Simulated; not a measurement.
# AlNi (Pm-3m): modes against uniaxial strain along [110], part 2 of 2

Wanted: the shifts of the zone-centre modes of AlNi (Pm-3m) with strain.

DFT LDA, scalar-relativistic, plane waves, PAW; PAW set soft_1.

So far, highest optical mode at the zone centre (no LO-TO term) (cm⁻¹): step 5 (zone-centre response at rest) 307.

The database entry behind the starting cell differs from later determinations by our own check (about 0.2 % short), so it need not match the best structure at ambient conditions.

## 7. Modes of this member: uniaxial strain of +4 % along [110]

The zone-centre modes follow for uniaxial strain of +4 % along [110].

input.yaml

```yaml
crystal:
  lattice:
    - [2.8937374559, 0.0514558256, 0.0]
    - [0.0514558256, 2.8937374559, 0.0]
    - [0.0, 0.0, 2.7646104503]
  atoms:
    - { symbol: Al, position: [0.0, 0.0, 0.0] }
    - { symbol: Ni, position: [0.5, 0.5, 0.5] }
kpoints:
  mp_grid: { grid: [16, 16, 16] }
hamiltonian:
  xc: lda
  pseudopotentials: { kind: paw, paw: { folder: soft_1 }, xc_functional: pbe }
scf:
  occupations: { method: methfessel_paxton, width: 0.2 }
output:
  eigenvalues: true
phonons:
  method: dfpt
```

Started as:

```sh
> dft run input.yaml --threads 4 --pin off --max-ram 10240MiB --backend cpu --events-out ev --progress --plain --runs-dir out
```

Numbers of over 12 decimals in the logs are rounded to 6 here.

Log:

```text
zone centre: on kpoints.mp_grid the ground state, and the responses unless they are solved on pairs of k-points, stand on 1170 of the mesh's 4096 k-points, reduced under 4 symmetry operations, with k and −k counted as one. Each operation leaves every solved displacement unchanged or reverses it
[...]
Crystal: 2 atoms, lattice volume = 23.143 Å³
Basis set: ecut = 420 eV, 461 PW (Γ), exchange–correlation on 40×40×40 points (8 copies of the dense FFT grid, shifted against one another)
Bands: 15, of which v1, the nominal top of the filled ones, is band 11 counted from 1 (10 counted from 0)
Symmetry: 8 space group operations
k-points: 1170 of 4096 (irreducible under 4 space group operations)
[...]
SCF iter   1: F=—  HF=-6288.045997 eV  |F-HF|=—  |Δ(HF+E_count)|=         —  Δρ=7.69e-2  dr2=1.44e0  ethr=3.10e-3  ⟨swp⟩=4.0  Hψ=77766  notcnv=0
[...]
SCF iter   9: F=-6287.648458 eV  HF=-6287.648458 eV  |F-HF|=2.73e-12  |Δ(HF+E_count)|=  2.66e-10  S|Δr|=    0.00e0  Δρ=1.99e-7  dr2=6.13e-12  ethr=1.00e-12  ⟨swp⟩=5.3  Hψ=89208  notcnv=0
SCF 1 converged in 9 iterations: F = -6287.648458 eV  dr2 = 6.13e-12
[...]
SCF converged after 9 iterations
[...]
Free energy (F): -6287.648458 eV
[...]
Internal energy: -6287.648328 eV  (E = F + TS)
E sigma→0 (E₀):  -6287.648425 eV
Entropy (-TS):   -0.000130 eV (-0.065 meV/atom)
Fermi energy:    14.101424 eV
[...]
--- Band table (eV; the first three rows and the last of 1170) ---
  k-point 0: bands = [... 7 lower, 12.3764, 12.4783, 12.5747, 19.0242, 19.2795, 20.8263, 22.2138, 22.4657]
  k-point 1: bands = [... 7 lower, 12.3811, 12.4360, 12.5356, 19.1318, 19.3826, 19.8191, 22.2211, 23.2761]
  k-point 2: bands = [... 7 lower, 12.3200, 12.3946, 12.4279, 18.2669, 19.4443, 19.6827, 22.2426, 24.2672]
  k-point 1169: bands = [... 7 lower, 13.0050, 13.1185, 15.8138, 16.0606, 16.2812, 18.0642, 18.3766, 18.7116]
[...]
ASR residual: 2.884e-5 → 0.000e0 eV/Å²; symmetrization residual: 1.354e-6 eV/Å²
  ASR residual per site (eV/Å²): 1.29e-5 2.88e-5
  Γ frequencies (cm⁻¹): 0.00 0.00 0.00 268.22 294.78 321.60
[...]
```

Wall time 51 s (4 threads of Intel Xeon Platinum 8375C at 2.90GHz (Ice Lake), shared host); peak memory 1.5 GiB.

Numbers from this step:

```
sum-rule residual before enforcement                    : 2.88e-5 eV/Å²
point group                                             : mmm
highest optical mode at the zone centre (no LO-TO term) : 321.6 cm⁻¹
lowest optical zone-centre mode                         : 268.2 cm⁻¹
```

Patterns of degenerate modes are one choice out of their space. Modes at Γ, with each element's share of the kinetic energy:

| mode | frequency (cm⁻¹) | symmetry | Al % | Ni % |
| --- | --- | --- | --- | --- |
| 1 | 0.0 | acoustic | 31 | 69 |
| 2 | 0.0 | acoustic | 31 | 69 |
| 3 | 0.0 | acoustic | 31 | 69 |
| 4 | 268.2 | B2u | 69 | 31 |
| 5 | 294.8 | B1u | 69 | 31 |
| 6 | 321.6 | B3u | 69 | 31 |

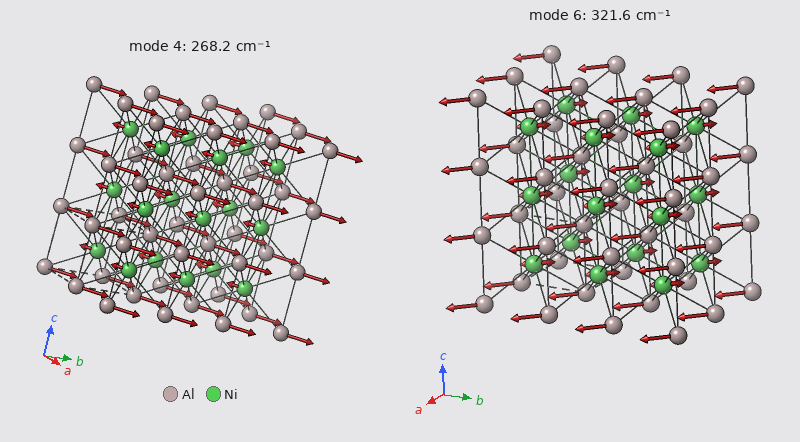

Displacement patterns of modes 4 and 6 at Γ; arrows are exaggerated. 2×3×3 cells are drawn. Some periodic images of atoms are drawn too.

The lowest optical mode is real, 268 cm⁻¹, and the highest lies at 321.6 cm⁻¹.

Between step 5 and this run (strain 4 %) the value for the highest optical mode at the zone centre (no LO-TO term) moves from 307 cm⁻¹ to 322 cm⁻¹ (+5 %).

## 8. A member of the series: uniaxial strain of -4 % along [110]

The cell takes a uniaxial strain of -4 % along [110]. The strained length and the angles are held, while the rest of the cell and the atoms relax.

input.yaml, the sections that differ from step 7:

```yaml
crystal:
  lattice:
    - [2.7689982898, -0.0503583376, 0.0]
    - [-0.0503583376, 2.7689982898, 0.0]
    - [0.0, 0.0, 2.9014386617]
  atoms:
    - { symbol: Al, position: [0.0, 0.0, 0.0] }
    - { symbol: Ni, position: [0.5, 0.5, 0.5] }
  conventional_axes: [[1, 1, 0], [-1, 1, 0], [0, 0, 1]]
output:
  forces: true
  stress: true
  eigenvalues: true
relax:
  adjacent_minimum: "off"
  f_tol: 0.001
  max_steps: 60
  cell: { stress_tol: 0.01, fix: [a, angles] }
# kpoints, hamiltonian, scf: as in step 7
# phonons: removed
```

Log:

```text
[...]
Crystal: 2 atoms, lattice volume = 22.239 Å³
Basis set: ecut = 420 eV, 441 PW (Γ)
Bands: 15, of which v1, the nominal top of the filled ones, is band 11 counted from 1 (10 counted from 0)
Symmetry: 8 space group operations
[...]
k-points: 657 of 4096
[...]
k-point 656: bands = [... 7 lower, 13.5011, 13.6731, 16.4066, 16.4684, 16.9313, 18.9157, 19.0362, 19.4535]
--- Relaxed structure (6 steps of the walk, 6 accepted, 2 SCFs on fresh bases) ---
[...]
cell:  # Å, volume = 22.4135 Å³
    - [2.765626, -0.046986, 0.0]
    - [-0.046986, 2.765626, 0.0]
    - [0.0, 0.0, 2.931222]
  atoms:
    - { symbol: Al, position: [0, 0, 0.0] }
    - { symbol: Ni, position: [0.500000, 0.500000, 0.5] }
[key lines of the parts left out:]
SCF converged after 4 iterations
Free energy (F): -6287.648090 eV
Fermi energy:    14.658631 eV
P = ⅓ Tr σ = 2.9202 GPa (29.202 kbar)
```

The job ended after 32 s (4 threads; peak memory 0.6 GiB; 1.9 min of CPU time).

Step by step:

| step | energy less that of the first step (eV) | largest force component (eV/Å) | pressure (GPa) | volume (Å³) |
| --- | --- | --- | --- | --- |
| 1 | 0.0000 | 0.0000 | 4.46 | 22.24 |
| 2 | -0.0007 | 0.0000 | 3.75 | 22.32 |
| 3 | -0.0012 | 0.0000 | 2.92 | 22.41 |
| 4 | -0.0012 | 0.0000 | 2.92 | 22.41 |
| 5 | -0.0012 | 0.0000 | 2.93 | 22.41 |
| 6* | -0.0012 | 0.0000 | 2.93 | 22.41 |
| 7 | -0.0012 | 0.0000 | 2.92 | 22.41 |
| 8* | -0.0012 | 0.0000 | 2.92 | 22.41 |

Relaxation steps marked * repeat the geometry before them on a plane-wave basis chosen anew for their cell, so energy and pressure can jump there.

Forces are held to the 8 operations that the run works with; a distortion that breaks them can't arise in this run.

| conventional cell, symmetrised | before | after | change |
| --- | --- | --- | --- |
| a (Å) | 3.845 | 3.845 | +0.0 % |
| b (Å) | 3.987 | 3.978 | -0.2 % |
| c (Å) | 2.901 | 2.931 | +1.0 % |
| volume (Å³/atom) | 11.12 | 11.21 | +0.8 % |

The relaxed structure:

```xyz
2
Lattice="2.7656 -0.0470 0.0000 -0.0470 2.7656 0.0000 0.0000 0.0000 2.9312" Properties=species:S:1:pos:R:3 pbc="T T T"
Al    0.0000    0.0000    0.0000
Ni    1.3593    1.3593    1.4656
```

Numbers from this step:

```yaml
pressure: 2.920 GPa
volume_per_atom: 11.21 Å³
```

The forces vanish by symmetry.

## 9. Zone-centre modes of the member: uniaxial strain of -4 % along [110]

The zone-centre modes follow for uniaxial strain of -4 % along [110].

input.yaml, the sections that differ from step 8:

```yaml
crystal:
  lattice:
    - [2.7656258764, -0.0469859242, 0.0]
    - [-0.0469859242, 2.7656258764, 0.0]
    - [0.0, 0.0, 2.9312215361]
  atoms:
    - { symbol: Al, position: [0.0, 0.0, 0.0] }
    - { symbol: Ni, position: [0.5, 0.5, 0.5] }
output:
  eigenvalues: true
phonons:
  method: dfpt
# kpoints, hamiltonian, scf: as in step 8
# relax: removed
```

Log:

```text
[...]
Crystal: 2 atoms, lattice volume = 22.414 Å³
Basis set: ecut = 420 eV, 441 PW (Γ), exchange–correlation on 40×40×40 points (8 copies of the dense FFT grid, shifted against one another)
Bands: 15, of which v1, the nominal top of the filled ones, is band 11 counted from 1 (10 counted from 0)
Symmetry: 8 space group operations
k-points: 1170 of 4096 (irreducible under 4 space group operations)
[...]
k-point 2: bands = [... 7 lower, 12.7693, 12.8731, 13.1024, 17.1775, 21.3929, 21.5956, 23.2591, 24.5983]
  k-point 1169: bands = [... 7 lower, 13.5011, 13.6731, 16.4066, 16.4684, 16.9313, 18.9157, 19.0362, 19.4535]
[...]
ASR residual: 1.336e-4 → 0.000e0 eV/Å²; symmetrization residual: 3.683e-7 eV/Å²
  ASR residual per site (eV/Å²): 1.15e-5 1.34e-4
  Γ frequencies (cm⁻¹): 0.00 0.00 0.00 288.37 320.01 333.74
[...]
[key lines of the parts left out:]
SCF converged after 9 iterations
Free energy (F): -6287.648090 eV
Fermi energy:    14.658630 eV
```

Elapsed: 49 s, on 4 threads; peak memory 1.4 GiB.

This step gave:

```
sum-rule residual before enforcement                    : 1.34e-4 eV/Å²
highest optical mode at the zone centre (no LO-TO term) : 333.7 cm⁻¹
lowest optical zone-centre mode                         : 288.4 cm⁻¹
```

Patterns of degenerate modes are one choice out of their space. The modes at Γ (shares of kinetic energy by element, %):

| mode | frequency (cm⁻¹) | symmetry | Al % | Ni % |
| --- | --- | --- | --- | --- |
| 1 | 0.0 | acoustic | 31 | 69 |
| 2 | 0.0 | acoustic | 31 | 69 |
| 3 | 0.0 | acoustic | 31 | 69 |
| 4 | 288.4 | B2u | 69 | 31 |
| 5 | 320.0 | B1u | 69 | 31 |
| 6 | 333.7 | B3u | 69 | 31 |

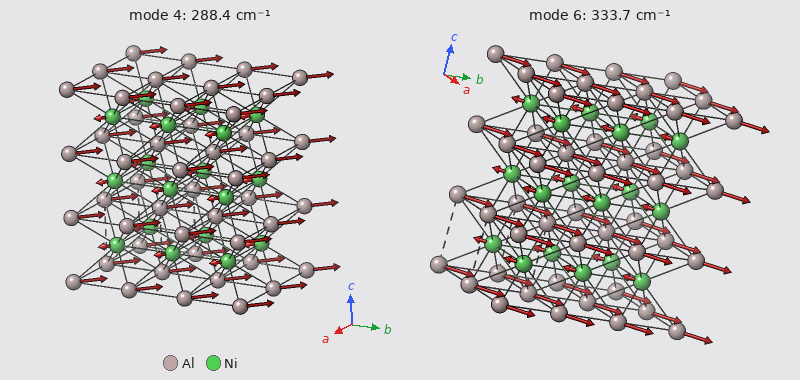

Displacement patterns of modes 4 and 6 at Γ; arrows are exaggerated. 2×3×3 cells are drawn. Some periodic images of atoms are drawn too.

The lowest optical mode is real, 288 cm⁻¹, and the highest lies at 333.7 cm⁻¹.

For the highest optical mode at the zone centre (no LO-TO term), step 5 gave 307 cm⁻¹; this run, with strain -4 %, gives 334 cm⁻¹ (+9 %).

## 10. The series together

The members are set side by side, also those not shown above.

Stress is positive in compression; energies are extrapolated to zero smearing, and E0 is that at rest; the edges not held and the atoms are relaxed in each cell; all runs use 16×16×16 k points and Methfessel-Paxton smearing of 0.2 eV. State of the crystal along the series:

| strain (%) | stress along the axis (GPa) | free strain along [-110] (%) | free strain along [001] (%) | E - E0 (meV/atom) |
| --- | --- | --- | --- | --- |
| -4 | 8.76 | -0.6817 | 3.507 | 13.47 |
| -3 | 6.803 | -0.4435 | 2.455 | 7.708 |
| -2 | 4.69 | -0.2378 | 1.503 | 3.482 |
| -1 | 2.421 | -0.08168 | 0.6746 | 0.8828 |
| 0 | 0.001145 | 0 | 0 | 0 |
| 1 | -2.438 | 0.05382 | -0.5902 | 0.8816 |
| 2 | -4.771 | 0.121 | -1.165 | 3.472 |
| 3 | -6.936 | 0.2285 | -1.762 | 7.628 |
| 4 | -8.939 | 0.366 | -2.377 | 13.18 |

Optical modes are counted from below at rest and tracked from member to member by their patterns, and modes that stay within 0.3 cm⁻¹ of each other stand once; labels, where given, are those at rest; the edges not held and the atoms are relaxed in each cell; all runs use 16×16×16 k points and Methfessel-Paxton smearing of 0.2 eV. Optical modes along the series:

| strain (%) | optical mode 1 T1u, moving along [110] (cm⁻¹) | optical mode 2 T1u, moving along [001] (cm⁻¹) | optical mode 3 T1u, moving along [-110] (cm⁻¹) |
| --- | --- | --- | --- |
| -4 | 333.7 | 320 | 288.4 |
| -3 | 329 | 316.9 | 293.5 |
| -2 | 323.1 | 313.7 | 298.3 |
| -1 | 315.9 | 310.5 | 302.9 |
| 0 | 307.3 | 307.3 | 307.3 |
| 1 | 297.8 | 304 | 311.4 |
| 2 | 287.9 | 300.9 | 315.2 |
| 3 | 278.1 | 297.8 | 318.6 |
| 4 | 268.2 | 294.8 | 321.6 |

Value and slope at zero strain of a cubic (a lower polynomial where under five rows exist) through the rows within 2 % of rest. Slopes at rest:

| mode | frequency (cm⁻¹) | shift per percent of strain (cm⁻¹) | shift per GPa of compressive stress (cm⁻¹) |
| --- | --- | --- | --- |
| optical mode 1 T1u, moving along [110] | 307.3 | -9.18 | 3.75 |
| optical mode 2 T1u, moving along [001] | 307.3 | -3.26 | 1.33 |
| optical mode 3 T1u, moving along [-110] | 307.3 | 4.29 | -1.75 |

## 11. Results

- members: 9
- highest optical mode at the zone centre (no LO-TO term), at rest: 307.3 cm⁻¹
- Young’s modulus along [110]: 245 GPa
- optical mode 1 T1u, moving along [110], shift per percent: -9.18 cm⁻¹
- optical mode 2 T1u, moving along [001], shift per percent: -3.26 cm⁻¹
- optical mode 3 T1u, moving along [-110], shift per percent: 4.29 cm⁻¹

What this shows: The stress changes by 2.45 GPa for each percent, a Young’s modulus of 245 GPa along [110]. For each percent the free edges respond with 0.06 % along [-110] and -0.62 % along [001]. The strain lowers the symmetry: the level at 307.3 cm⁻¹ splits, into 333.7, 320.0 and 288.4 cm⁻¹ at -4 %. The fastest shift in the table of slopes is -9.2 cm⁻¹ for each percent (optical mode 1 T1u, moving along [110]), or 3.8 cm⁻¹ for each GPa of compressive stress. For small strain, the measured shift of a line that Raman or infrared light can see, divided by its slope, estimates the stress, if the state of stress is of this kind. These are harmonic frequencies at zero temperature: anharmonic shifts, linewidths and thermal expansion are left out. With no gap, or one that is small against the smearing, the frequencies hang on the k mesh and the smearing, most of all near Kohn anomalies. The runs are without spin polarisation, although the cell has an odd electron count. The PAW files were made for PBE; the program adapts parts of them to the functional of the run, but their partial waves stay those of PBE, an approximation that was not tested in this session. Only the zone centre was solved, so an instability at another wavevector cannot show here.

[Logs are printed without paths, hosts, clocks, repeated set-up lines and the standing remarks that a program may print on its own settings, such as how far it seeks lower states.]

[Hosts, paths, dates, database ids (printed as entryN), source tags and the programs' standing remarks are cut or masked in the printed files.]
